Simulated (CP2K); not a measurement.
**H2CO (formaldehyde): B3LYP/6-31G(d) (spherical functions)**

Aim: the energy change on altering one bond length of H2CO (formaldehyde) at B3LYP/6-31G* (spherical functions), from 2 runs. 

The results are computed with CP2K 2026.2.

3 further runs of the same task are left out: 3 that didn't finish.

**Experimental background.**

NIST CCCBDB quotes, for the gas: dipole moment 2.33 D.

How close the calculation comes is told below.

## Step 1: The structure to begin with

H2CO: 4 atoms, total charge 0, spin state singlet. SMILES: `C=O`. The coordinates come from a PBE0-D4/def2-TZVP relaxation.

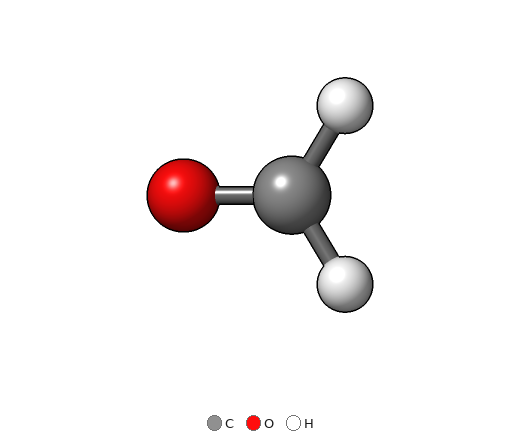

Viewed from a chosen angle; carbon grey, oxygen red, hydrogen white.

## Step 2: The energy at B3LYP/6-31G(d) (spherical functions)

The input, mol.inp:

```
&GLOBAL
  PROJECT mol
  RUN_TYPE ENERGY
  PRINT_LEVEL MEDIUM
&END GLOBAL

&FORCE_EVAL
  METHOD QUICKSTEP
  &DFT
    BASIS_SET_FILE_NAME ./6_31gs.basis
    POTENTIAL_FILE_NAME POTENTIAL
    CHARGE 0
    MULTIPLICITY 1
    &QS
      METHOD GAPW
      EPS_DEFAULT 1.0E-10
    &END QS
    &MGRID
      CUTOFF 280
      REL_CUTOFF 50
      NGRIDS 4
    &END MGRID
    &POISSON
      PERIODIC NONE
      POISSON_SOLVER MULTIPOLE
    &END POISSON
    &SCF
      SCF_GUESS ATOMIC
      EPS_SCF 1.0E-07
      MAX_SCF 100
      ADDED_MOS 10
      &DIAGONALIZATION
        ALGORITHM STANDARD
      &END DIAGONALIZATION
      &MIXING
        METHOD DIRECT_P_MIXING
        ALPHA 0.4
      &END MIXING
    &END SCF
    &XC
      &XC_FUNCTIONAL
        &HYB_GGA_XC_B3LYP
        &END HYB_GGA_XC_B3LYP
      &END XC_FUNCTIONAL
      &HF
        FRACTION 0.2
        &SCREENING
          EPS_SCHWARZ 1.0E-10
          SCREEN_ON_INITIAL_P F
        &END SCREENING
        &INTERACTION_POTENTIAL
          POTENTIAL_TYPE COULOMB
        &END INTERACTION_POTENTIAL
        &MEMORY
          MAX_MEMORY 1050
        &END MEMORY
      &END HF
    &END XC
    &PRINT
      &MOMENTS
        PERIODIC F
        REFERENCE COM
        MAX_MOMENT 1
      &END MOMENTS
      &MO ON
        ENERGIES T
        OCCUPATION_NUMBERS T
        NDIGITS 6
        &EACH
          QS_SCF 0
        &END EACH
        ADD_LAST NUMERIC
      &END MO
      &LOWDIN ON
      &END LOWDIN
      &HIRSHFELD OFF
      &END HIRSHFELD
    &END PRINT
  &END DFT
  &SUBSYS
    &CELL
      ABC [angstrom] 8.2 8.7 8.6
      PERIODIC NONE
    &END CELL
    &COORD
      C     -0.002800    -0.002200    -0.003300
      O      0.692000     0.544400     0.801300
      H     -0.544800     0.559700    -0.790500
      H     -0.144300    -1.101900    -0.007500
    &END COORD
    &TOPOLOGY
      &CENTER_COORDINATES
      &END CENTER_COORDINATES
    &END TOPOLOGY
    &KIND C
      BASIS_SET 6-31Gs
      POTENTIAL ALL
      LEBEDEV_GRID 194
      RADIAL_GRID 100
    &END KIND
    &KIND O
      BASIS_SET 6-31Gs
      POTENTIAL ALL
      LEBEDEV_GRID 194
      RADIAL_GRID 100
    &END KIND
    &KIND H
      BASIS_SET 6-31Gs
      POTENTIAL ALL
      LEBEDEV_GRID 194
      RADIAL_GRID 100
    &END KIND
  &END SUBSYS
&END FORCE_EVAL
```

Command:

```sh
$ OMP_NUM_THREADS=1 cp2k.psmp -i mol.inp > mol.out 2>&1
```

The program printed:

```text
CP2K| version string:                                       CP2K version 2026.2
[...]
 GLOBAL| Method name                                                        CP2K
[...]
 GLOBAL| Run type                                                         ENERGY
[...]
 DFT| Spin restricted Kohn-Sham (RKS) calculation                            RKS
 DFT| Multiplicity                                                             1
[...]
 DFT| Charge                                                                   0
[...]
 FUNCTIONAL| HYB_GGA_XC_B3LYP:
[...]
 QS| Method:                                                                GAPW
[...]
 QS| Density cutoff [a.u.]:                                                140.0
[...]
 QS| Relative density cutoff [a.u.]:                                        25.0
[...]
                             - Atoms:                                          4
[...]
                             - Spherical basis functions:                     32
[...]
 Number of electrons:                                                         16
[...]
     1 P_Mix/Diag. 0.40E+00    1.5     0.51329524      -114.7424032368 -1.15E+02
[...]
    13 DIIS/Diag.  0.16E-06    0.8     0.00000007      -114.4976412556 -5.97E-13
  *** SCF run converged in    13 steps ***
[...]
  Overlap energy of the core charge distribution:               0.00000381519747
  Self energy of the core charge distribution:               -104.84381476465852
  Core Hamiltonian energy:                                    -12.77811229713691
  Hartree energy:                                              33.77242924182507
  Exchange-correlation energy:                                 -5.00453465867905
  Hartree-Fock Exchange energy:                                -2.81609911165704
[...]
                     Mulliken Population Analysis
 #  Atom  Element  Kind  Atomic population                           Net charge
       1     C        1          5.927940                              0.072060
       2     O        2          8.305414                             -0.305414
       3     H        3          0.883466                              0.116534
       4     H        3          0.883181                              0.116819
 # Total charge                             16.000000                  0.000000
[...]
  Dipole moment [Debye]
    X= -0.1243595E+01 Y= -0.9787282E+00 Z= -0.1437912E+01  Total=      2.1382303
 ENERGY| Total FORCE_EVAL ( QS ) energy [hartree]           -114.497641255626931
[...]
```

It took 12 s on 1 thread of Arm Neoverse V1, shared host; peak memory 0.42 GiB.

## Step 3: The distorted shape at the same level

The input, molecule.xyz:

```xyz
4

C      0.159805    -0.170776     0.232868
O      0.854605     0.375824     1.037468
H     -0.544800     0.559700    -0.790500
H      0.018305    -1.270476     0.228668
```

The input, run.inp:

```
&GLOBAL
  PROJECT_NAME run
  RUN_TYPE ENERGY
  PRINT_LEVEL MEDIUM
&END
&FORCE_EVAL
  METHOD QS
  &DFT
    BASIS_SET_FILE_NAME ./6_31gs.basis
    POTENTIAL_FILE_NAME POTENTIAL
    ! Quickstep
    &QS
      METHOD GAPW
      EPS_DEFAULT 1.0E-10
    &END
    ! plane-wave cutoff in Ry
    &MGRID
      CUTOFF 280
      REL_CUTOFF 50
      NGRIDS 4
    &END
    ! cluster boundary conditions
    &POISSON
      PERIODIC NONE
      POISSON_SOLVER MULTIPOLE
    &END
    ! SCF settings
    &SCF
      SCF_GUESS ATOMIC
      EPS_SCF 1.0E-07
      MAX_SCF 150
      ADDED_MOS 5
      &DIAGONALIZATION
        ALGORITHM STANDARD
      &END
      &MIXING
        METHOD DIRECT_P_MIXING
        ALPHA 0.4
      &END
    &END
    &XC
      &XC_FUNCTIONAL
        &HYB_GGA_XC_B3LYP
        &END
      &END
      ! exact exchange
      &HF
        FRACTION 0.2
        &SCREENING
          EPS_SCHWARZ 1.0E-10
        &END
        &MEMORY
          MAX_MEMORY 1050
        &END
      &END
    &END
    &PRINT
      &MOMENTS
        PERIODIC F
        REFERENCE COM
        MAX_MOMENT 1
      &END
      &MO ON
        ENERGIES T
        OCCUPATION_NUMBERS T
        NDIGITS 6
        &EACH
          QS_SCF 0
        &END
        ADD_LAST NUMERIC
      &END
      &LOWDIN ON
      &END
      &HIRSHFELD OFF
      &END
    &END
  &END
  ! structure
  &SUBSYS
    ! box in angstrom
    &CELL
      ABC 8.4 8.8 8.8
      PERIODIC NONE
    &END
    &TOPOLOGY
      COORD_FILE_NAME molecule.xyz
      COORD_FILE_FORMAT XYZ
      &CENTER_COORDINATES
      &END
    &END
    &KIND C
      BASIS_SET 6-31Gs
      POTENTIAL ALL
      LEBEDEV_GRID 194
      RADIAL_GRID 100
    &END
    &KIND O
      BASIS_SET 6-31Gs
      POTENTIAL ALL
      LEBEDEV_GRID 194
      RADIAL_GRID 100
    &END
    &KIND H
      BASIS_SET 6-31Gs
      POTENTIAL ALL
      LEBEDEV_GRID 194
      RADIAL_GRID 100
    &END
  &END
&END
```

Command:

```sh
$ OMP_NUM_THREADS=1 cp2k.psmp run.inp > run.out
```

The program printed:

```text
CP2K| version string:                                       CP2K version 2026.2
[...]
 GLOBAL| Method name                                                        CP2K
[...]
 GLOBAL| Run type                                                         ENERGY
[...]
 DFT| Spin restricted Kohn-Sham (RKS) calculation                            RKS
 DFT| Multiplicity                                                             1
[...]
 DFT| Charge                                                                   0
[...]
 FUNCTIONAL| HYB_GGA_XC_B3LYP:
[...]
 QS| Method:                                                                GAPW
[...]
 QS| Density cutoff [a.u.]:                                                140.0
[...]
 QS| Relative density cutoff [a.u.]:                                        25.0
[...]
                             - Atoms:                                          4
[...]
                             - Spherical basis functions:                     32
[...]
 Number of electrons:                                                         16
[...]
     1 P_Mix/Diag. 0.40E+00    1.5     0.45053655      -114.6267460371 -1.15E+02
[...]
    14 DIIS/Diag.  0.18E-06    0.8     0.00000006      -114.4655197749 -1.42E-13
  *** SCF run converged in    14 steps ***
[...]
  Overlap energy of the core charge distribution:               0.00000327571448
  Self energy of the core charge distribution:               -104.84381476465852
  Core Hamiltonian energy:                                    -13.03309815014667
  Hartree energy:                                              33.98577504280101
  Exchange-correlation energy:                                 -4.93039928287878
  Hartree-Fock Exchange energy:                                -2.79289168758879
[...]
                     Mulliken Population Analysis
 #  Atom  Element  Kind  Atomic population                           Net charge
       1     C        1          5.898715                              0.101285
       2     O        2          8.278062                             -0.278062
       3     H        3          0.971382                              0.028618
       4     H        3          0.851842                              0.148158
 # Total charge                             16.000000                  0.000000
[...]
  Dipole moment [Debye]
    X= -0.9339576E+00 Y= -0.1305836E+01 Z= -0.9879482E+00  Total=      1.8850801
 ENERGY| Total FORCE_EVAL ( QS ) energy [hartree]           -114.465519774906696
[...]
```

Wall time 13 s (1 thread of Arm Neoverse V1, shared host); peak memory 0.42 GiB.

## Step 4: What came out

Level: B3LYP/6-31G* (spherical functions).

| quantity | value |
| --- | --- |
| first shape: total energy | -114.49764 Eh |
| first shape: dipole moment | 2.14 D |
| first shape: HOMO energy | -7.26 eV |
| first shape: LUMO energy | -1.04 eV |
| first shape: HOMO–LUMO gap | 6.23 eV |
| distorted shape: total energy | -114.46552 Eh |
| distorted shape: dipole moment | 1.89 D |
| distorted shape: HOMO energy | -7.35 eV |
| distorted shape: LUMO energy | -1.18 eV |
| distorted shape: HOMO–LUMO gap | 6.17 eV |
| energy change with the C1–H3 bond stretched from 1.109 to 1.441 Å | 0.874 eV |

**Reading.** With the C1–H3 bond stretched from 1.109 to 1.441 Å the energy rises by 0.87 eV (20.2 kcal/mol). The first shape isn't relaxed at this level, so the change isn't measured from a minimum. The measured dipole moment is 2.33 D (NIST CCCBDB); the computed value is 0.19 D (8 %) too low.
